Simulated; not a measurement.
**C2H7BS: single points with varied inputs**

Aim: run C2H7BS under a spread of inputs, and see what each costs and gives.

The runs use an electronic-structure code, Gaussian basis; the settings change from run to run.

### Step 1. The molecule

The structure was relaxed beforehand with PBE0-D4 in a triple-zeta def2 set.

SMILES `BCCS`, 11 atoms, charge 0, spin multiplicity 1.

Atoms are counted from 1 here; the program's logs count them from 0.

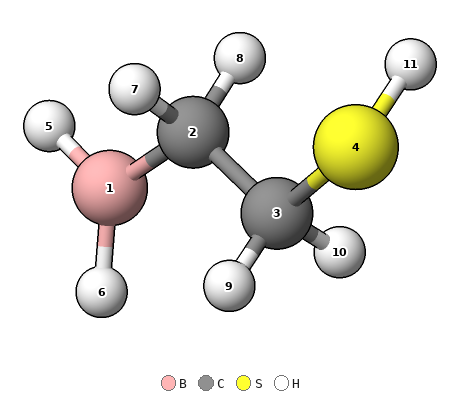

The structure; boron pink, carbon grey, sulfur yellow, hydrogen white; atoms are numbered from 1 in the order of the file.

Coordinates:

```mol
C2H7BS
  3D, bonds by distance, orders not assigned

 11 10  0  0  0  0  0  0  0  0999 V2000
   -0.7222    1.6113    0.0948 B   0  0
   -0.1316    0.2813   -0.4454 C   0  0
    0.4598   -0.6805    0.5679 C   0  0
    1.3544   -2.0896   -0.1435 S   0  0
   -1.2986    2.3464   -0.6544 H   0  0
   -0.5882    1.9464    1.2382 H   0  0
    0.6438    0.5900   -1.1682 H   0  0
   -0.8698   -0.2223   -1.0841 H   0  0
    1.2067   -0.1753    1.1852 H   0  0
   -0.3067   -1.0535    1.2499 H   0  0
    0.3179   -2.6111   -0.8198 H   0  0
  1  2  8  0
  2  3  8  0
  3  4  8  0
  1  5  8  0
  1  6  8  0
  2  7  8  0
  2  8  8  0
  3  9  8  0
  3 10  8  0
  4 11  8  0
M  END
```

### Step 2. RPA/aug-cc-pVTZ

Set apart from the defaults: multiplicity 3, atoms shaken by 0.03 Å, relativity set to scalar.

in.yaml

```yaml
crystal:
  periodic: [false, false, false]
  atoms:
    - {symbol: B, position_ang: [-0.672080, 1.653105, 0.097348]}
    - {symbol: C, position_ang: [-0.197089, 0.298136, -0.414880]}
    - {symbol: C, position_ang: [0.422239, -0.737089, 0.521767]}
    - {symbol: S, position_ang: [1.356807, -2.140215, -0.103797]}
    - {symbol: H, position_ang: [-1.293907, 2.405509, -0.709184]}
    - {symbol: H, position_ang: [-0.570033, 1.932545, 1.240685]}
    - {symbol: H, position_ang: [0.629160, 0.598153, -1.202066]}
    - {symbol: H, position_ang: [-0.861477, -0.169450, -1.109163]}
    - {symbol: H, position_ang: [1.243245, -0.147338, 1.195193]}
    - {symbol: H, position_ang: [-0.340683, -1.004864, 1.259747]}
    - {symbol: H, position_ang: [0.308970, -2.690228, -0.798711]}
basis:
  gaussian: {orbitals: aug-cc-pVTZ}
magnetization: {spin_polarized: true, initial_magnetization: 2}
hamiltonian: {xc: {name: r2SCAN}, pseudopotentials: {relativity: scalar}}
correlation: {method: rpa}
```

Run with:

```bash
> dft run in.yaml --threads 2 --pin off --events-out ev --progress --plain --max-ram 4352MiB
```

Output:

```text
Functional definition: r2SCAN
  name "r2SCAN"
  cite "Furness, Kaplan, Ning, Perdew & Sun, J. Phys. Chem. Lett. 11, 8208 (2020) doi:10.1021/acs.jpclett.0c02405"
  cite "Furness, Kaplan, Ning, Perdew & Sun, J. Phys. Chem. Lett. 11, 9248 (2020) doi:10.1021/acs.jpclett.0c03077"
  parent r2scan
  parameter k0 = 0.174
  parameter k1 = 0.065
  parameter a1 = 4.9479
  exchange = r2scan_x(k0 = k0, k1 = k1, a1 = a1)
  correlation = r2scan_c
1949 factors; integrals over basis functions are off by at most 1.1e-3 eV
mean field evaluation 1: about -13700.0185 eV, gradient 5.8e1 eV
mean field evaluation 2: about -13700.0161 eV, gradient 5.8e1 eV
mean field evaluation 4: about -13715.1916 eV, gradient 2.7e1 eV
mean field evaluation 8: about -13720.0493 eV, gradient 3.6e0 eV
mean field evaluation 16: about -13720.1482 eV, gradient 6.5e-3 eV
mean field evaluation 32: about -13715.1405 eV, gradient 1.6e1 eV
mean field evaluation 64: about -13719.8638 eV, gradient 1.8e0 eV
mean field evaluation 96: about -13702.0695 eV, gradient 4.8e1 eV
mean field evaluation 128: about -13716.2748 eV, gradient 5.4e0 eV
mean field -13720.14823132 eV, -504.2061476504 hartree, gradient 1.9e-6 eV, S^2 2.008410; 6 other end points of the search recorded, 0 dependent functions left out
8 core orbitals not correlated: weight in the atoms' cores, before any rotation towards them, 1.000 or more for the frozen orbitals, at most 0.000 for the correlated occupied ones
reference -13681.20329771 eV, -502.7749477380 hartree; 13, 11 occupied and 328, 330 virtual orbitals, 1949 factors
Total energy: -13712.07285509 eV, -503.9093830479 hartree
Relativity: scalar
```

It took 3.7 min on 2 threads of Arm Neoverse V1, shared host; peak memory 2.1 GiB.

⟨S²⟩ 2.008.

### Step 3. RPBE/cc-pVTZ-DK

This run has finite nuclei, a point charge of -1.00 e beside it, D4 dispersion, the search for lower states set to light.

in.yaml

```yaml
crystal:
  periodic: [false, false, false]
  atoms:
    - {symbol: B, position_ang: [-0.722194, 1.611318, 0.094833]}
    - {symbol: C, position_ang: [-0.131556, 0.281319, -0.445362]}
    - {symbol: C, position_ang: [0.459845, -0.680505, 0.567866]}
    - {symbol: S, position_ang: [1.354351, -2.089574, -0.143481]}
    - {symbol: H, position_ang: [-1.298631, 2.346403, -0.654376]}
    - {symbol: H, position_ang: [-0.588215, 1.946428, 1.238220]}
    - {symbol: H, position_ang: [0.643813, 0.589982, -1.168215]}
    - {symbol: H, position_ang: [-0.869846, -0.222303, -1.084062]}
    - {symbol: H, position_ang: [1.206681, -0.175278, 1.185160]}
    - {symbol: H, position_ang: [-0.306714, -1.053517, 1.249914]}
    - {symbol: H, position_ang: [0.317864, -2.611074, -0.819798]}
basis:
  gaussian: {orbitals: cc-pVTZ-DK, nuclear_model: gaussian, point_charges: [{charge: -1.00, position_ang: [3.951, -0.071, -0.115]}]}
hamiltonian: {xc: {name: RPBE}, dispersion: d4}
scf: {lower_state_search: light}
output: {forces: true}
```

Launched as before.

Output:

```text
Functional definition: RPBE
  name "RPBE"
  cite "Hammer, Hansen & Nørskov, Phys. Rev. B 59, 7413 (1999) doi:10.1103/PhysRevB.59.7413"
  cite "Perdew, Burke & Ernzerhof, Phys. Rev. Lett. 77, 3865 (1996) doi:10.1103/PhysRevLett.77.3865"
  parameter kappa = 0.804
  parameter beta = 0.06672455060314922
  exchange = rpbe_x(kappa = kappa, mu = beta*pi^2/3)
  correlation = pbe_c(beta = beta)
1233 factors; their error is unknown
mean field evaluation 1: about -13720.5711 eV, gradient 6.4e1 eV
mean field evaluation 2: about -13698.6339 eV, gradient 1.1e2 eV
mean field evaluation 4: about -13730.7384 eV, gradient 7.1e0 eV
mean field evaluation 8: about -13730.8378 eV, gradient 4.1e-1 eV
mean field evaluation 16: about -13730.8380 eV, gradient 7.0e-5 eV
mean field -13730.83798891 eV, -504.5989889963 hartree, gradient 2.8e-5 eV, S^2 0.000000; 0 other end points of the search recorded, 0 dependent functions left out
the calculation of the forces begins
reference -13730.83803140 eV, -504.5989905578 hartree; 20, 20 occupied and 202, 202 virtual orbitals, 1233 factors
Total energy: -13731.59576413 eV, -504.6268367219 hartree
Relativity: scalar
Atom 0 at    -0.722194     1.611318     0.094833 Å, force     0.199911    -0.145929    -0.038412 eV/Å
Atom 1 at    -0.131556     0.281319    -0.445362 Å, force    -0.197196     0.194556     0.102313 eV/Å
Atom 2 at     0.459845    -0.680505     0.567866 Å, force     0.075506     0.065053     0.214553 eV/Å
Atom 3 at     1.354351    -2.089574    -0.143481 Å, force     0.834107    -0.146861    -0.127568 eV/Å
Atom 4 at    -1.298631     2.346403    -0.654376 Å, force    -0.162359     0.190306    -0.142853 eV/Å
Atom 5 at    -0.588215     1.946428     1.238220 Å, force    -0.026399     0.076962     0.184870 eV/Å
Atom 6 at     0.643813     0.589982    -1.168215 Å, force     0.270364     0.046093    -0.107328 eV/Å
Atom 7 at    -0.869846    -0.222303    -1.084062 Å, force    -0.182443    -0.136188    -0.204734 eV/Å
Atom 8 at     1.206681    -0.175278     1.185160 Å, force     0.293833     0.065159    -0.071656 eV/Å
Atom 9 at    -0.306714    -1.053517     1.249914 Å, force    -0.290858    -0.064751     0.154373 eV/Å
Atom 10 at     0.317864    -2.611074    -0.819798 Å, force    -0.543524    -0.175853    -0.085547 eV/Å
Dipole moment:     0.217109     0.122897    -0.030086 e Å
```

Wall time 4.1 s (2 threads of Arm Neoverse V1, shared host).

Largest force 0.856 eV/Å, dipole 1.21 D.

### Step 4. SPW92/def2-SVP

in.yaml: that of step 3 with these lines changed.

```diff
@@ -15,5 +15,3 @@
 basis:
-  gaussian: {orbitals: cc-pVTZ-DK, nuclear_model: gaussian, point_charges: [{charge: -1.00, position_ang: [3.951, -0.071, -0.115]}]}
-hamiltonian: {xc: {name: RPBE}, dispersion: d4}
-scf: {lower_state_search: light}
-output: {forces: true}
+  gaussian: {orbitals: def2-SVP}
+hamiltonian: {xc: {name: SPW92}}
```

Same command.

Output:

```text
Functional definition: SPW92
  name "SPW92"
  cite "Dirac, Proc. Camb. Phil. Soc. 26, 376 (1930) doi:10.1017/S0305004100016108"
  cite "Slater, Phys. Rev. 81, 385 (1951) doi:10.1103/PhysRev.81.385"
  cite "Perdew & Wang, Phys. Rev. B 45, 13244 (1992) doi:10.1103/PhysRevB.45.13244"
  exchange = slater_x
  correlation = pw_c
1081 factors; their error is unknown
mean field evaluation 1: about -13617.6523 eV, gradient 6.0e1 eV
mean field evaluation 2: about -13600.2603 eV, gradient 9.7e1 eV
mean field evaluation 4: about -13627.0402 eV, gradient 5.3e0 eV
mean field evaluation 8: about -13627.0661 eV, gradient 2.0e-1 eV
mean field evaluation 16: about -13627.0662 eV, gradient 5.7e-5 eV
mean field -13627.06622153 eV, -500.7854468840 hartree, gradient 5.7e-5 eV, S^2 0.000000; 0 other end points of the search recorded, 0 dependent functions left out
reference -13627.06625326 eV, -500.7854480500 hartree; 20, 20 occupied and 75, 75 virtual orbitals, 1081 factors
Total energy: -13627.06625326 eV, -500.7854480500 hartree
```

Wall time 0.7 s (2 threads of Arm Neoverse V1, shared host).

### Step 5. wB97/cc-pVTZ

This run has high accuracy.

in.yaml: that of step 4 with these lines changed.

```diff
@@ -15,3 +15,4 @@
 basis:
-  gaussian: {orbitals: def2-SVP}
-hamiltonian: {xc: {name: SPW92}}
+  gaussian: {orbitals: cc-pVTZ}
+hamiltonian: {xc: {name: wB97}}
+accuracy: high
```

Launched as before.

Output:

```text
Functional definition: wB97
  name "wB97"
  cite "Chai & Head-Gordon, J. Chem. Phys. 128, 084106 (2008) doi:10.1063/1.2834918"
  cite "Becke, J. Chem. Phys. 107, 8554 (1997) doi:10.1063/1.475007"
  parameter omega = 0.4/bohr
  parameter cx1 = 1.13116
  parameter cx2 = -2.74915
  parameter cx3 = 12.0900
  parameter cx4 = -5.71642
  parameter css1 = -2.55352
  parameter css2 = 11.8926
  parameter css3 = -26.9452
  parameter css4 = 17.0927
  parameter cos1 = 3.99051
  parameter cos2 = -17.0066
  parameter cos3 = 1.07292
  parameter cos4 = 8.88211
  # The coefficients of nought are those of the uniform gas.
  exchange = spin_sum(e_x_unif_sr(omega)*poly(b97_u_x, 1, cx1, cx2, cx3, cx4)) + exact_x_lr(omega)
  correlation = spin_sum(e_c_pw_same_spin*poly(b97_u_same, 1, css1, css2, css3, css4))
      + integral(e_c_pw_opposite_spin*poly(b97_u_opposite, 1, cos1, cos2, cos3, cos4))
3998 factors; integrals over basis functions are off by at most 4.6e-9 eV
752 factors; integrals over basis functions are off by at most 2.0e-9 eV
mean field evaluation 1: about -13697.6481 eV, gradient 3.0e1 eV
mean field evaluation 2: about -13699.0259 eV, gradient 2.0e1 eV
mean field evaluation 4: about -13699.9574 eV, gradient 1.0e0 eV
mean field evaluation 8: about -13699.9558 eV, gradient 2.0e-2 eV
mean field evaluation 16: about -13699.9559 eV, gradient 1.4e-5 eV
mean field -13699.95585094 eV, -503.4640913584 hartree, gradient 7.2e-8 eV, S^2 0.000000; 0 other end points of the search recorded, 0 dependent functions left out
reference -13699.95584985 eV, -503.4640913184 hartree; 20, 20 occupied and 202, 202 virtual orbitals, 3998 factors
Total energy: -13699.95584985 eV, -503.4640913184 hartree
```

It took 52 s on 2 threads of Arm Neoverse V1, shared host; peak memory 1.7 GiB.

### Step 6. RPA/6-31G

This run has multiplicity 3, atoms shaken by 0.03 Å, density fitting with cc-pVTZ-jkfit.

in.yaml

```yaml
crystal:
  periodic: [false, false, false]
  atoms:
    - {symbol: B, position_ang: [-0.708670, 1.572447, 0.093434]}
    - {symbol: C, position_ang: [-0.140439, 0.251352, -0.432059]}
    - {symbol: C, position_ang: [0.505114, -0.663853, 0.569864]}
    - {symbol: S, position_ang: [1.361337, -2.095975, -0.113724]}
    - {symbol: H, position_ang: [-1.291065, 2.375645, -0.641998]}
    - {symbol: H, position_ang: [-0.592669, 1.937418, 1.198621]}
    - {symbol: H, position_ang: [0.676643, 0.572147, -1.220527]}
    - {symbol: H, position_ang: [-0.885917, -0.228294, -1.066839]}
    - {symbol: H, position_ang: [1.171840, -0.123286, 1.210646]}
    - {symbol: H, position_ang: [-0.314208, -1.064347, 1.268750]}
    - {symbol: H, position_ang: [0.310370, -2.617030, -0.868280]}
basis:
  gaussian: {orbitals: 6-31G, fitting: {mean_field: cc-pVTZ-jkfit}}
magnetization: {spin_polarized: true, initial_magnetization: 2}
hamiltonian: {xc: {name: HF}}
correlation: {method: rpa}
```

The command is unchanged.

Output:

```text
Functional definition: HF
  name "HF"
  cite "Fock, Z. Phys. 61, 126 (1930) doi:10.1007/BF01340294"
  parent pbe
  exchange = exact_x
  correlation = 0
568 factors; integrals over basis functions are off by at most 3.3e-3 eV
mean field evaluation 1: about -13647.5149 eV, gradient 2.1e1 eV
mean field evaluation 2: about -13650.1765 eV, gradient 9.6e0 eV
mean field evaluation 4: about -13650.9327 eV, gradient 1.2e0 eV
mean field evaluation 8: about -13650.9990 eV, gradient 2.2e-2 eV
mean field evaluation 16: about -13651.1801 eV, gradient 1.2e-2 eV
mean field evaluation 32: about -13651.7289 eV, gradient 4.7e-4 eV
mean field -13651.72886114 eV, -501.6917821726 hartree, gradient 2.1e-6 eV, S^2 2.013028; 10 other end points of the search recorded, 0 dependent functions left out
8 core orbitals not correlated: weight in the atoms' cores, before any rotation towards them, 1.000 or more for the frozen orbitals, at most 0.000 for the correlated occupied ones
reference -13651.72886114 eV, -501.6917821726 hartree; 13, 11 occupied and 33, 35 virtual orbitals, 568 factors
Total energy: -13660.90516334 eV, -502.0290050586 hartree
```

Wall time 2.2 s (2 threads of Arm Neoverse V1, shared host).

⟨S²⟩ 2.013.

(Part 1 of 2 ends here.)
